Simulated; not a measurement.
# Ta: elastic constants

This session takes Ta and sets out to compute the elastic constants.

Method: DFT PBE, scalar-relativistic, plane waves, PAW.

1 further run of the same task is left out (set aside as unsound or not needed).

**Experimental background.**

From “Pressure effects on the electronic structure and superconductivity of (TaNb)0.67(HfZrTi)0.33 high entropy alloy”, 2019, arxiv:1910.08312, for a bulk crystal of Ta: bulk modulus 194 GPa.

“Superconducting properties of the spin Hall candidate Ta3Sb with eightfold degeneracy”, 2022, arxiv:2204.13579 quotes, for a bulk crystal of Ta: debye temperature 246 K.

How close the calculation comes is told below.

### Step 1. Starting point

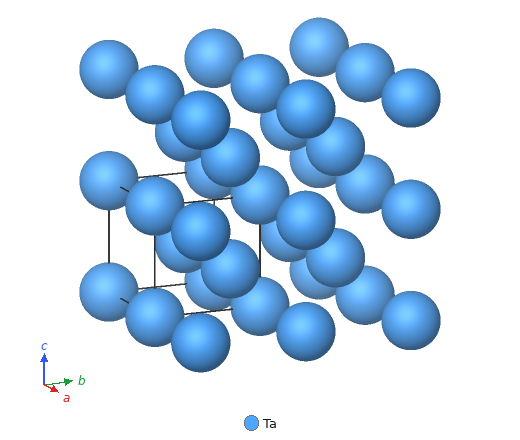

Start, viewed slightly off an axis; tantalum blue. 2×2×2 cells are drawn. Atoms on the faces are drawn again on the opposite ones. The cell drawn here is the conventional one.

Coordinates:

```
Ta
1.0
    -1.66252    1.66252    1.66252
     1.66252   -1.66252    1.66252
     1.66252    1.66252   -1.66252
Ta
1
Direct
  0.00000 0.00000 0.00000
```

It is the result of an earlier relaxation at this level (volume 18.38 Å³/atom; gap on the mesh: none (metal)).

### Step 2. Strained cells: the elastic tensor

input.yaml

```yaml
crystal:
  lattice:
    - [-1.6625172669, 1.6625172669, 1.6625172669]
    - [1.6625172669, -1.6625172669, 1.6625172669]
    - [1.6625172669, 1.6625172669, -1.6625172669]
  atoms:
    - { symbol: Ta, position: [0.0, 0.0, 0.0] }
basis:
  ecutwfc: 240.0
kpoints:
  mp_grid: { grid: [20, 20, 20] }
hamiltonian:
  xc: pbe
scf:
  occupations: { method: fermi_dirac, width: 0.15 }
output:
  forces: true
  stress: true
  eigenvalues: true
elastic:
  mode: relaxed_ion
  amplitude: 0.005
```

Command:

```sh
$ dft run input.yaml --threads 1 --pin off --max-ram 2560MiB --backend cpu --events-out ev --progress --plain --runs-dir out
```

Output:

```text
Warning: basis.ecutwfc = 240 eV is below the records' recommended 420 eV, and the density's cutoff is lower with it unless basis.ecutrho_ratio is high enough to keep the records' density cutoff: compare with a run at a higher cutoff
Warning: RAYON_NUM_THREADS=1 ignored (pool sized by the plan → 1); use --threads N
Engine: dft, aarch64-unknown-linux-gnu
Pseudopotentials: kind: paw
Pseudopotential: Ta, paw, valence charge 13, recommended cutoff 420 eV (normal), Ta.paw
Functional definition: PBE
  parameter kappa = 0.804
  parameter beta = 0.06672455060314922
  exchange = pbe_x(kappa = kappa, mu = beta*pi^2/3)
  correlation = pbe_c(beta = beta)
Crystal: 1 atoms, lattice volume = 18.381 Å³
Basis set: ecut = 240 eV, 141 PW (Γ), exchange–correlation on 30×30×30 points (8 copies of the dense FFT grid, shifted against one another)
Bands: 11, of which v1, the nominal top of the filled ones, is band 7 counted from 1 (6 counted from 0)
Symmetry: 48 space group operations
Space group: Im-3m (ITA 229), of the structure as read, at distance tolerance 2.6e-5 Å
k-points: 256 of 8000
Non-local potential: Ta, projectors of the file, l = 0: 3, l = 1: 2, l = 2: 2, l = 3: 1
PAW form: soft (Blöchl's): semilocal exchange-correlation on the pseudo side does not see the compensation charge
PAW one-centre angular grid: Ta, 590 points (default); XC on 64 Gauss nodes
Initial density: superposition of atomic densities (neutral atoms: chi_scale 0, normalization atom), corrected by the library's trained network
Initial wavefunctions: pseudopotential atomic-orbital guess
Functional: x = pbe(κ = 0.804, μ = 0.2195149727645171), c = pbe(β = 0.06672455060314922)
SCF iter   1: F=—  HF=-9932.106678 eV  |F-HF|=—  |Δ(HF+E_count)|=         —  Δρ=8.89e-3  dr2=4.57e-3  ethr=1.77e-3  ⟨swp⟩=4.9  Hψ=14664  notcnv=0
preconditioner: auto → none  [metal: Δε(μ)=0.003 eV  Ē_g=8.206 eV  σ=0.150 eV  W_gap=0.01  n_scr=0 (ndim 8)  ℏωp=19.4 eV  f_vac=0.000  D(μ)=1.30/eV (n_scr^D=12)]
SCF iter   2: F=—  HF=-9932.104518 eV  |F-HF|=—  |Δ(HF+E_count)|=   2.16e-3  Δρ=3.77e-3  dr2=6.54e-4  ethr=3.52e-5  ⟨swp⟩=2.0  Hψ=6247  notcnv=0
SCF iter   3: F=—  HF=-9932.104396 eV  |F-HF|=—  |Δ(HF+E_count)|=   1.22e-4  Δρ=5.69e-4  dr2=1.34e-5  ethr=5.03e-6  ⟨swp⟩=2.0  Hψ=3850  notcnv=0
SCF iter   4: F=—  HF=-9932.104418 eV  |F-HF|=—  |Δ(HF+E_count)|=   2.22e-5  Δρ=5.16e-5  dr2=1.88e-7  ethr=1.03e-7  ⟨swp⟩=2.0  Hψ=4473  notcnv=0
SCF iter   5: F=—  HF=-9932.104420 eV  |F-HF|=—  |Δ(HF+E_count)|=   1.38e-6  Δρ=2.06e-6  dr2=8.39e-10  ethr=1.45e-9  ⟨swp⟩=1.0  Hψ=2836  notcnv=0
SCF iter   6: F=—  HF=-9932.104420 eV  |F-HF|=—  |Δ(HF+E_count)|=  2.86e-10  Δρ=4.71e-7  dr2=2.37e-11  ethr=6.46e-12  ⟨swp⟩=2.0  Hψ=4046  notcnv=0
SCF iter   7: F=-9932.104420 eV  HF=-9932.104420 eV  |F-HF|=1.82e-12  |Δ(HF+E_count)|=  5.46e-12  Δρ=2.29e-8  dr2=4.82e-14  ethr=1.00e-12  ⟨swp⟩=3.1  Hψ=10626  notcnv=0
SCF 1 converged in 7 iterations: F = -9932.104420 eV  dr2 = 4.82e-14
Crystal: 1 atoms, lattice volume = 18.197 Å³
Symmetry: 16 space group operations
k-points: 641 of 8000
Initial density: handed on by an earlier stage of this run
Initial wavefunctions: those handed on with the density
iter 1 solved again at ethr=4.46e-7 eV; its pass at ethr=3.10e-3 eV (dr2=5.79e-5 eV) is discarded
SCF iter   1: F=—  HF=-9932.102968 eV  |F-HF|=—  |Δ(HF+E_count)|=         —  Δρ=8.55e-4  dr2=5.96e-5  ethr=4.46e-7  ⟨swp⟩=1.8  Hψ=47163  notcnv=0  defer=2
preconditioner: auto → none  [metal: Δε(μ)=0.006 eV  Ē_g=8.281 eV  σ=0.150 eV  W_gap=0.01  n_scr=0 (ndim 8)  ℏωp=19.5 eV  f_vac=0.000  D(μ)=1.29/eV (n_scr^D=12)]
SCF iter   2: F=—  HF=-9932.102995 eV  |F-HF|=—  |Δ(HF+E_count)|=   2.65e-5  Δρ=4.17e-4  dr2=1.25e-5  ethr=4.46e-7  ⟨swp⟩=1.0  Hψ=7039  notcnv=0  defer=2
SCF iter   3: F=—  HF=-9932.102998 eV  |F-HF|=—  |Δ(HF+E_count)|=   2.91e-6  Δρ=3.64e-5  dr2=1.45e-7  ethr=9.58e-8  ⟨swp⟩=1.0  Hψ=7039  notcnv=0  defer=2
SCF iter   4: F=—  HF=-9932.102997 eV  |F-HF|=—  |Δ(HF+E_count)|=   5.06e-7  Δρ=3.07e-6  dr2=1.03e-9  ethr=1.11e-9  ⟨swp⟩=2.3  Hψ=10327  notcnv=0  defer=2
SCF iter   5: F=—  HF=-9932.102997 eV  |F-HF|=—  |Δ(HF+E_count)|=  1.33e-10  Δρ=7.16e-7  dr2=2.80e-11  ethr=7.90e-12  ⟨swp⟩=2.4  Hψ=10395  notcnv=0  defer=2
SCF iter   6: F=—  HF=-9932.102997 eV  |F-HF|=—  |Δ(HF+E_count)|=  9.09e-12  Δρ=6.51e-8  dr2=3.25e-13  ethr=2.15e-13 (applied; sched 1.00e-12)  ⟨swp⟩=2.7  Hψ=11029  notcnv=0  defer=12
SCF iter   7: F=-9932.102997 eV  HF=-9932.102997 eV  |F-HF|=1.82e-12  |Δ(HF+E_count)|=    0.00e0  Δρ=3.61e-9  dr2=1.20e-15  ethr=1.00e-12  ⟨swp⟩=4.0  Hψ=19778  notcnv=0
SCF 2 converged in 7 iterations: F = -9932.102997 eV  dr2 = 1.20e-15
Crystal: 1 atoms, lattice volume = 18.564 Å³
iter 1 solved again at ethr=8.90e-9 eV; its pass at ethr=3.10e-3 eV (dr2=1.16e-6 eV) is discarded
SCF iter   1: F=—  HF=-9932.102453 eV  |F-HF|=—  |Δ(HF+E_count)|=         —  Δρ=2.13e-4  dr2=4.52e-7  ethr=8.90e-9  ⟨swp⟩=2.6  Hψ=50463  notcnv=0  defer=1
preconditioner: auto → none  [metal: Δε(μ)=0.008 eV  Ē_g=8.116 eV  σ=0.150 eV  W_gap=0.01  n_scr=0 (ndim 8)  ℏωp=19.3 eV  f_vac=0.000  D(μ)=1.32/eV (n_scr^D=12)]
SCF iter   2: F=—  HF=-9932.102479 eV  |F-HF|=—  |Δ(HF+E_count)|=   2.57e-5  Δρ=1.06e-4  dr2=1.07e-7  ethr=3.47e-9  ⟨swp⟩=1.0  Hψ=7039  notcnv=0  defer=1
SCF iter   3: F=—  HF=-9932.102481 eV  |F-HF|=—  |Δ(HF+E_count)|=   2.46e-6  Δρ=1.79e-6  dr2=6.88e-11  ethr=8.24e-10  ⟨swp⟩=1.0  Hψ=7039  notcnv=0  defer=1
SCF iter   4: F=—  HF=-9932.102481 eV  |F-HF|=—  |Δ(HF+E_count)|=  5.18e-10  Δρ=1.63e-7  dr2=3.92e-12  ethr=5.29e-13 (applied; sched 1.00e-12)  ⟨swp⟩=2.8  Hψ=11566  notcnv=0  defer=2
SCF iter   5: F=—  HF=-9932.102481 eV  |F-HF|=—  |Δ(HF+E_count)|=  1.82e-12  Δρ=3.80e-8  dr2=1.30e-13  ethr=3.01e-14 (applied; sched 1.00e-12)  ⟨swp⟩=2.1  Hψ=10350  notcnv=0  defer=8
SCF iter   6: F=-9932.102481 eV  HF=-9932.102481 eV  |F-HF|=1.82e-12  |Δ(HF+E_count)|=    0.00e0  Δρ=1.01e-8  dr2=4.54e-15  ethr=1.00e-12  ⟨swp⟩=3.3  Hψ=18485  notcnv=0
SCF 3 converged in 6 iterations: F = -9932.102481 eV  dr2 = 4.54e-15
Crystal: 1 atoms, lattice volume = 18.472 Å³
SCF iter   1: F=—  HF=-9932.103930 eV  |F-HF|=—  |Δ(HF+E_count)|=         —  Δρ=2.72e-5  dr2=6.82e-9  ethr=1.00e-12  ⟨swp⟩=9.1  Hψ=55747  notcnv=0
preconditioner: auto → none  [metal: Δε(μ)=0.015 eV  Ē_g=8.154 eV  σ=0.150 eV  W_gap=0.02  n_scr=0 (ndim 8)  ℏωp=19.3 eV  f_vac=0.000  D(μ)=1.31/eV (n_scr^D=12)]
SCF iter   2: F=—  HF=-9932.103931 eV  |F-HF|=—  |Δ(HF+E_count)|=   1.16e-7  Δρ=1.36e-5  dr2=1.62e-9  ethr=1.00e-12  ⟨swp⟩=2.1  Hψ=15635  notcnv=0
SCF iter   3: F=—  HF=-9932.103931 eV  |F-HF|=—  |Δ(HF+E_count)|=   3.86e-8  Δρ=3.73e-7  dr2=5.96e-12  ethr=1.00e-12  ⟨swp⟩=2.1  Hψ=10605  notcnv=0
SCF iter   4: F=—  HF=-9932.103931 eV  |F-HF|=—  |Δ(HF+E_count)|=  2.36e-11  Δρ=4.05e-8  dr2=1.02e-13  ethr=4.59e-14 (applied; sched 1.00e-12)  ⟨swp⟩=2.1  Hψ=10282  notcnv=0  defer=11
SCF iter   5: F=-9932.103931 eV  HF=-9932.103931 eV  |F-HF|=1.82e-12  |Δ(HF+E_count)|=  5.46e-12  Δρ=5.23e-9  dr2=1.57e-15  ethr=1.00e-12  ⟨swp⟩=3.0  Hψ=18151  notcnv=0
SCF 4 converged in 5 iterations: F = -9932.103931 eV  dr2 = 1.57e-15
Crystal: 1 atoms, lattice volume = 18.289 Å³
SCF iter   1: F=—  HF=-9932.104150 eV  |F-HF|=—  |Δ(HF+E_count)|=         —  Δρ=7.82e-5  dr2=4.12e-8  ethr=1.00e-12  ⟨swp⟩=9.0  Hψ=54805  notcnv=0
preconditioner: auto → none  [metal: Δε(μ)=0.014 eV  Ē_g=8.238 eV  σ=0.150 eV  W_gap=0.02  n_scr=0 (ndim 8)  ℏωp=19.4 eV  f_vac=0.000  D(μ)=1.30/eV (n_scr^D=12)]
SCF iter   2: F=—  HF=-9932.104151 eV  |F-HF|=—  |Δ(HF+E_count)|=   1.02e-6  Δρ=3.91e-5  dr2=1.03e-8  ethr=1.00e-12  ⟨swp⟩=2.0  Hψ=16033  notcnv=0
SCF iter   3: F=—  HF=-9932.104151 eV  |F-HF|=—  |Δ(HF+E_count)|=   3.40e-7  Δρ=1.93e-7  dr2=1.93e-12  ethr=1.00e-12  ⟨swp⟩=2.0  Hψ=10895  notcnv=0
SCF iter   4: F=—  HF=-9932.104151 eV  |F-HF|=—  |Δ(HF+E_count)|=  5.46e-12  Δρ=4.42e-8  dr2=1.46e-13  ethr=1.00e-12  ⟨swp⟩=4.1  Hψ=21600  notcnv=0
SCF iter   5: F=-9932.104151 eV  HF=-9932.104151 eV  |F-HF|=1.82e-12  |Δ(HF+E_count)|=  1.82e-12  Δρ=1.03e-8  dr2=1.17e-14  ethr=1.00e-12  ⟨swp⟩=3.4  Hψ=18601  notcnv=0
SCF 5 converged in 5 iterations: F = -9932.104151 eV  dr2 = 1.17e-14
Crystal: 1 atoms, lattice volume = 18.380 Å³
Symmetry: 8 space group operations
k-points: 1166 of 8000
iter 1 solved again at ethr=1.44e-6 eV; its pass at ethr=3.10e-3 eV (dr2=1.87e-4 eV) is discarded
SCF iter   1: F=—  HF=-9932.103760 eV  |F-HF|=—  |Δ(HF+E_count)|=         —  Δρ=1.24e-3  dr2=2.21e-4  ethr=1.44e-6  ⟨swp⟩=1.8  Hψ=84791  notcnv=0  defer=2
preconditioner: auto → none  [metal: Δε(μ)=0.000 eV  Ē_g=8.197 eV  σ=0.150 eV  W_gap=0.00  n_scr=0 (ndim 8)  ℏωp=19.4 eV  f_vac=0.000  D(μ)=1.31/eV (n_scr^D=12)]
SCF iter   2: F=—  HF=-9932.103693 eV  |F-HF|=—  |Δ(HF+E_count)|=   6.66e-5  Δρ=4.26e-4  dr2=1.54e-5  ethr=1.44e-6  ⟨swp⟩=1.4  Hψ=13958  notcnv=0  defer=2
SCF iter   3: F=—  HF=-9932.103712 eV  |F-HF|=—  |Δ(HF+E_count)|=   1.89e-5  Δρ=1.08e-4  dr2=6.29e-7  ethr=1.19e-7  ⟨swp⟩=1.1  Hψ=13067  notcnv=0  defer=2
SCF iter   4: F=—  HF=-9932.103712 eV  |F-HF|=—  |Δ(HF+E_count)|=   6.44e-8  Δρ=2.04e-6  dr2=5.86e-10  ethr=4.84e-9  ⟨swp⟩=1.0  Hψ=12860  notcnv=0  defer=2
SCF iter   5: F=—  HF=-9932.103712 eV  |F-HF|=—  |Δ(HF+E_count)|=  6.91e-11  Δρ=5.22e-7  dr2=4.79e-11  ethr=4.51e-12  ⟨swp⟩=2.2  Hψ=20087  notcnv=0  defer=2
SCF iter   6: F=—  HF=-9932.103712 eV  |F-HF|=—  |Δ(HF+E_count)|=  2.18e-11  Δρ=9.51e-8  dr2=5.36e-13  ethr=3.68e-13 (applied; sched 1.00e-12)  ⟨swp⟩=2.1  Hψ=18647  notcnv=0  defer=12
SCF iter   7: F=-9932.103712 eV  HF=-9932.103712 eV  |F-HF|=3.64e-12  |Δ(HF+E_count)|=  5.46e-12  Δρ=1.18e-8  dr2=1.32e-14  ethr=1.00e-12  ⟨swp⟩=4.0  Hψ=36224  notcnv=0
SCF 6 converged in 7 iterations: F = -9932.103712 eV  dr2 = 1.32e-14
iter 1 solved again at ethr=4.40e-9 eV; its pass at ethr=3.10e-3 eV (dr2=5.72e-7 eV) is discarded
SCF iter   1: F=—  HF=-9932.103686 eV  |F-HF|=—  |Δ(HF+E_count)|=         —  Δρ=1.59e-4  dr2=3.99e-7  ethr=4.40e-9  ⟨swp⟩=2.3  Hψ=85809  notcnv=0  defer=1
preconditioner: auto → none  [metal: Δε(μ)=0.000 eV  Ē_g=8.198 eV  σ=0.150 eV  W_gap=0.00  n_scr=0 (ndim 8)  ℏωp=19.4 eV  f_vac=0.000  D(μ)=1.31/eV (n_scr^D=12)]
SCF iter   2: F=—  HF=-9932.103711 eV  |F-HF|=—  |Δ(HF+E_count)|=   2.44e-5  Δρ=7.88e-5  dr2=8.45e-8  ethr=3.07e-9  ⟨swp⟩=1.0  Hψ=12809  notcnv=0  defer=1
SCF iter   3: F=—  HF=-9932.103712 eV  |F-HF|=—  |Δ(HF+E_count)|=   1.28e-6  Δρ=3.94e-6  dr2=2.48e-10  ethr=6.50e-10  ⟨swp⟩=1.0  Hψ=12809  notcnv=0  defer=1
SCF iter   4: F=—  HF=-9932.103712 eV  |F-HF|=—  |Δ(HF+E_count)|=   3.16e-9  Δρ=3.94e-7  dr2=5.19e-12  ethr=1.91e-12  ⟨swp⟩=2.4  Hψ=18659  notcnv=0  defer=1
SCF iter   5: F=—  HF=-9932.103712 eV  |F-HF|=—  |Δ(HF+E_count)|=  2.55e-11  Δρ=5.23e-8  dr2=1.64e-13  ethr=3.99e-14 (applied; sched 1.00e-12)  ⟨swp⟩=2.2  Hψ=17388  notcnv=0  defer=16
SCF iter   6: F=-9932.103712 eV  HF=-9932.103712 eV  |F-HF|=5.46e-12  |Δ(HF+E_count)|=  5.46e-12  Δρ=8.73e-9  dr2=1.70e-15  ethr=1.00e-12  ⟨swp⟩=3.8  Hψ=35026  notcnv=0
SCF 7 converged in 6 iterations: F = -9932.103712 eV  dr2 = 1.70e-15
SCF iter   1: F=—  HF=-9932.104192 eV  |F-HF|=—  |Δ(HF+E_count)|=         —  Δρ=5.98e-5  dr2=2.47e-8  ethr=1.00e-12  ⟨swp⟩=8.8  Hψ=98627  notcnv=0  defer=1
preconditioner: auto → none  [metal: Δε(μ)=0.005 eV  Ē_g=8.197 eV  σ=0.150 eV  W_gap=0.01  n_scr=0 (ndim 8)  ℏωp=19.4 eV  f_vac=0.000  D(μ)=1.30/eV (n_scr^D=12)]
SCF iter   2: F=—  HF=-9932.104192 eV  |F-HF|=—  |Δ(HF+E_count)|=   6.09e-7  Δρ=2.99e-5  dr2=6.09e-9  ethr=1.00e-12  ⟨swp⟩=2.0  Hψ=30218  notcnv=0  defer=1
SCF iter   3: F=—  HF=-9932.104193 eV  |F-HF|=—  |Δ(HF+E_count)|=   2.03e-7  Δρ=3.70e-7  dr2=1.29e-11  ethr=1.00e-12  ⟨swp⟩=2.2  Hψ=20182  notcnv=0  defer=1
SCF iter   4: F=—  HF=-9932.104193 eV  |F-HF|=—  |Δ(HF+E_count)|=  7.28e-12  Δρ=5.07e-8  dr2=1.25e-13  ethr=9.90e-14 (applied; sched 1.00e-12)  ⟨swp⟩=2.0  Hψ=18587  notcnv=0  defer=17
SCF iter   5: F=-9932.104193 eV  HF=-9932.104193 eV  |F-HF|=1.82e-12  |Δ(HF+E_count)|=  1.82e-12  Δρ=9.04e-9  dr2=4.28e-15  ethr=1.00e-12  ⟨swp⟩=3.5  Hψ=33923  notcnv=0
SCF 8 converged in 5 iterations: F = -9932.104193 eV  dr2 = 4.28e-15
SCF iter   1: F=—  HF=-9932.104192 eV  |F-HF|=—  |Δ(HF+E_count)|=         —  Δρ=5.98e-5  dr2=2.47e-8  ethr=1.00e-12  ⟨swp⟩=9.1  Hψ=100237  notcnv=0
SCF iter   2: F=—  HF=-9932.104192 eV  |F-HF|=—  |Δ(HF+E_count)|=   6.09e-7  Δρ=2.99e-5  dr2=6.09e-9  ethr=1.00e-12  ⟨swp⟩=2.0  Hψ=30221  notcnv=0
SCF iter   3: F=—  HF=-9932.104193 eV  |F-HF|=—  |Δ(HF+E_count)|=   2.03e-7  Δρ=3.71e-7  dr2=1.29e-11  ethr=1.00e-12  ⟨swp⟩=2.2  Hψ=20186  notcnv=0
SCF iter   4: F=—  HF=-9932.104193 eV  |F-HF|=—  |Δ(HF+E_count)|=  1.46e-11  Δρ=5.07e-8  dr2=1.25e-13  ethr=9.91e-14 (applied; sched 1.00e-12)  ⟨swp⟩=2.0  Hψ=18595  notcnv=0  defer=17
SCF iter   5: F=-9932.104193 eV  HF=-9932.104193 eV  |F-HF|=3.64e-12  |Δ(HF+E_count)|=  1.82e-12  Δρ=9.04e-9  dr2=4.29e-15  ethr=1.00e-12  ⟨swp⟩=3.5  Hψ=33911  notcnv=0
SCF 9 converged in 5 iterations: F = -9932.104193 eV  dr2 = 4.29e-15
SCF converged after 7 iterations
Free energy (F): -9932.104420 eV
Harris-Foulkes:  -9932.104420 eV  (|F-HF|=1.82e-12)
Internal energy: -9932.008256 eV  (E = F + TS)
E sigma→0 (E₀):  -9932.056338 eV
Entropy (-TS):   -0.096164 eV (-96.164 meV/atom)
Fermi energy:    18.266502 eV
--- Per-component energies (eV) ---
  E_band       = -109.426413
  E_kinetic    = 364.809938
  E_local      = -557.844391  (includes V_loc(G=0)·N_el)
  E_nonlocal   = 14.676356
  E_hartree    = 192.715740
  E_xc         = -218.057998
  E_vxc        = -203.585858  (∫ρ·V_xc dr)
  E_paw        = -8396.560579  (= ΣΔE_a)
  E_vpaw       = -112.915259  (= ΣTr[D̂ρ^β])
  E_aug_tail   = 0.001325  (compensation charges beyond the density's cutoff)
  E_ewald      = -1331.748647
  E_smearing   = -0.096164  (= −TS)
  E_closure    = 0.000000  (closes the sum)
  Σ components = -9932.104420   (vs F -9932.104420, Δ=0.00e0)
--- Forces (eV/Å), atoms counted from 1 ---
  atom   1  Ta     0.00000000    -0.00000000     0.00000000
  max |Σ_I F_I| component: 5.96e-32 eV/Å
--- Stress (GPa, compression-positive) ---
        0.005846      -0.000000      -0.000000
        0.000000       0.005846       0.000000
       -0.000000      -0.000000       0.005846
  P = ⅓ Tr σ = 0.0058 GPa (0.058 kbar)
--- Band table (eV; the first three rows and the last of 256) ---
  k-point 0: bands = ["-49.0141", "-14.9161", "-14.9161", "-14.9161", "10.4026", "18.9709", "18.9709", "18.9709", "22.2195", "22.2195", "32.7714"]
  k-point 1: bands = ["-49.0116", "-14.9579", "-14.9254", "-14.9192", "10.5118", "18.8985", "18.9448", "19.0759", "22.0918", "22.2032", "32.8716"]
  k-point 2: bands = ["-49.0043", "-15.0506", "-14.9661", "-14.9344", "10.8305", "18.6863", "18.8606", "19.3847", "21.8006", "22.1821", "33.1327"]
  k-point 255: bands = ["-48.8308", "-15.7071", "-15.7071", "-15.7071", "14.5314", "14.5314", "24.9319", "24.9319", "24.9319", "26.7122", "26.7122"]
--- Elastic constants: 2 strain directions × 4 members + reference (group order 48) ---
  dense FFT box of the reference and of every strained cell: 15×15×15
  strains applied: 11, 23; error gains: componentwise 1.00 (the most a stress slope's error grows in a printed constant), spectral 1.73 (1 for all six strains in a standard setting)
  C = ∂σ_k/∂η_j (tension-positive GPa; Voigt order 11 22 33 23 13 12):
       256.413    160.757    160.757     -0.000      0.000      0.000
       160.757    256.413    160.757      0.000     -0.000      0.000
       160.757    160.757    256.413     -0.000      0.000     -0.000
         0.000      0.000     -0.000     73.491     -0.000      0.000
         0.000     -0.000      0.000      0.000     73.491     -0.000
        -0.000      0.000      0.000     -0.000     -0.000     73.491
  reference stress σ⁰ (GPa):     -0.006     -0.006     -0.006     -0.000      0.000      0.000
  C* (energy form; C + prestress term) asymmetry max|C*_kj − C*_jk| = 5.684e-14 GPa — a small one proves nothing (zero by symmetry where the batch's group is 432, −43m or m−3m); a large one is finite-difference/SCF noise where every solve meets its electron count
  moduli (Voigt/Reuss/Hill, GPa): K = 192.64/192.64/192.64   G = 63.23/60.50/61.87   E = 167.65   ν = 0.355
  mechanically stable: yes (min eigenvalue of sym C = 73.49 GPa)
  strain η (Voigt 11):  stress-route row diagonal C_11 = 256.41 GPa, energy-path curvature d²(F+E_count+ΔE)/dδ²/Ω₀ = 254.94 GPa
    cells at ±δ against ±2δ: C11 256.59 and 257.14 GPa, apart by 0.21 % of the column's largest entry
         δ    σ_11 (GPa)             F (eV)   n_scf  n_hpsi   n_pw
    -1.000e-2      -2.6519       -9932.1029973       7  120448    164   relax 0 steps, max|allowed force component| 0.00e0 eV/Å
    -5.000e-3      -1.2965       -9932.1041514       5  129616    164   relax 0 steps, max|allowed force component| 0.00e0 eV/Å
     5.000e-3       1.2694       -9932.1039306       5  118104    164   relax 0 steps, max|allowed force component| 0.00e0 eV/Å
     1.000e-2       2.4909       -9932.1024812       6  112618    164   relax 0 steps, max|allowed force component| 0.00e0 eV/Å
  strain η (Voigt 23):  stress-route row diagonal C_44 = 73.49 GPa, energy-path curvature d²(F+E_count+ΔE)/dδ²/Ω₀ = 69.46 GPa
    cells at ±δ against ±2δ: C44 73.21 and 72.38 GPa, apart by 1.13 % of the column's largest entry
         δ    σ_23 (GPa)             F (eV)   n_scf  n_hpsi   n_pw
    -1.000e-2      -0.7238       -9932.1037118       7  213608    164   relax 0 steps, max|allowed force component| 0.00e0 eV/Å
    -5.000e-3      -0.3661       -9932.1041926       5  217116    164   relax 0 steps, max|allowed force component| 0.00e0 eV/Å
     5.000e-3       0.3661       -9932.1041926       5  215509    164   relax 0 steps, max|allowed force component| 0.00e0 eV/Å
     1.000e-2       0.7238       -9932.1037118       6  196464    164   relax 0 steps, max|allowed force component| 0.00e0 eV/Å
```

Wall time 37 s (1 thread of Arm Neoverse V2, shared host); peak memory 0.4 GiB.

Derived from the tensor and the density, 16.347 g/cm³, with v_l = √((B+4G/3)/ρ), v_t = √(G/ρ), v_m = [(2/v_t³+1/v_l³)/3]^(−1/3) and Θ = (ħ/k_B)·v_m·(6π²n/V)^(1/3):

| quantity | value |
| --- | --- |
| bulk modulus B | 192.6 GPa |
| shear modulus G | 61.9 GPa |
| B/G | 3.11 |
| universal anisotropy index | 0.22 |
| sound speeds v_l, v_t | 4102, 1945 m/s |
| Debye temperature Θ | 247 K |

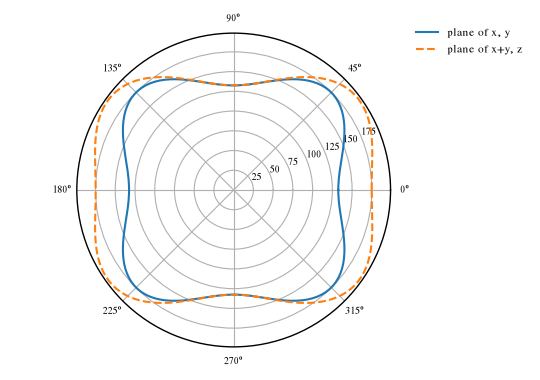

Young's modulus (GPa, as the radius) by direction in planes through the Cartesian axes; the angle runs from the first direction named to the second, and planes that repeat another are left out.

### Step 3. Summary of results

| quantity | value |
| --- | --- |
| C11, C12, C44 (relaxed-ion) | 256, 161, 73 GPa |
| B, G, E (Hill) (relaxed-ion) | 193, 62, 168 GPa |
| Poisson ratio (relaxed-ion) | 0.35 |
| Debye temperature | 247 K |

In words: The tensor is positive definite (least eigenvalue 73 GPa), so the crystal resists every homogeneous strain. By Pugh's rule of thumb B/G = 3.11 (over 1.75) points to a ductile solid; Young's modulus ranges from about 133 to 196 GPa with direction. A measured bulk modulus of Ta is 194 GPa (quoted in “Pressure effects on the electronic structure and superconductivity of (TaNb)0.67(HfZrTi)0.33 high entropy alloy”, 2019, arxiv:1910.08312); the calculated 193 GPa misses it by -0.7 %. The run is for a static lattice at zero temperature. Measured Debye temperature of Ta: 246 K (quoted in “Superconducting properties of the spin Hall candidate Ta3Sb with eightfold degeneracy”, 2022, arxiv:2204.13579). This calculation gives 247 K (+0.4 %). The runs treat Ta without spin-orbit coupling. The settings are coarse, so take the values as rough. In a metal such response values depend on mesh and smearing, which were not converged here.
